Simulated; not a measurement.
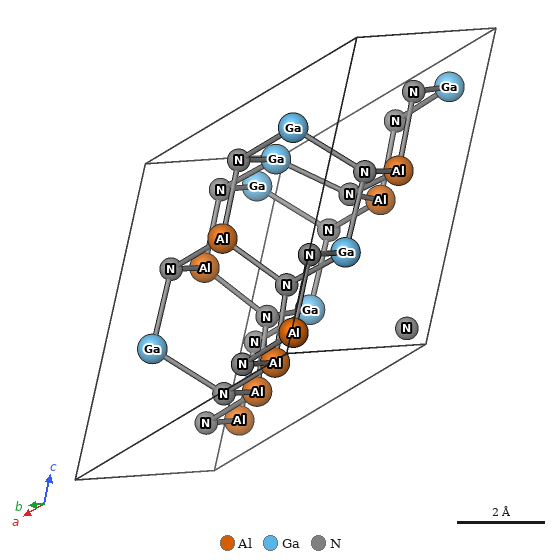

An orthographic ball-and-stick view of the structure, from a general direction. One supercell is framed, with atoms on its boundary repeated. The host is AlGaN₂, in a cell of 32 sites, and the cell carries a charge of -1.

### Which defect is modelled here, and what are its neighbours?

A gallium vacancy. Around the empty site lie four N at about 2.1 Å.

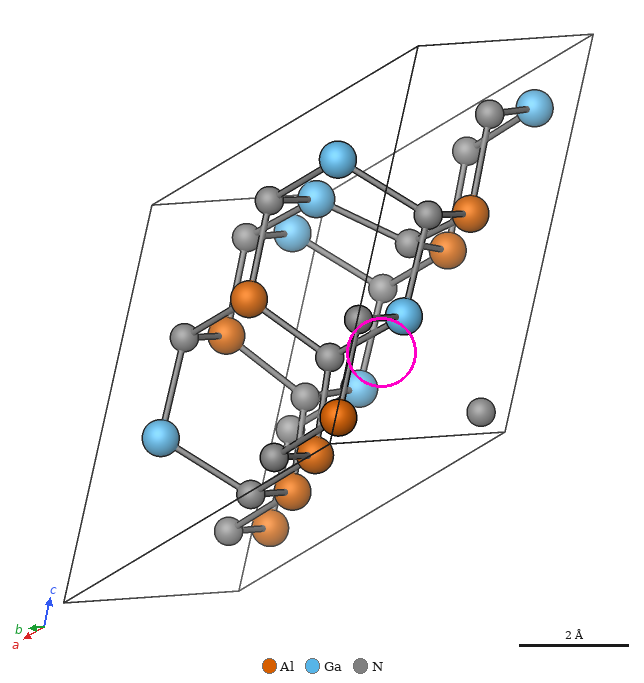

The same cell with a ring at the defect's site.

The atoms were relaxed in the host's cell with DFT PBE, scalar-relativistic, plane waves, PAW.

The PBE relaxation behind this (31 atoms in its input) took 15 s of wall time on 4 threads of Intel Xeon Platinum 8581C (Emerald Rapids), with a peak memory of 1 GiB. The machine was shared, and the program was a development build.
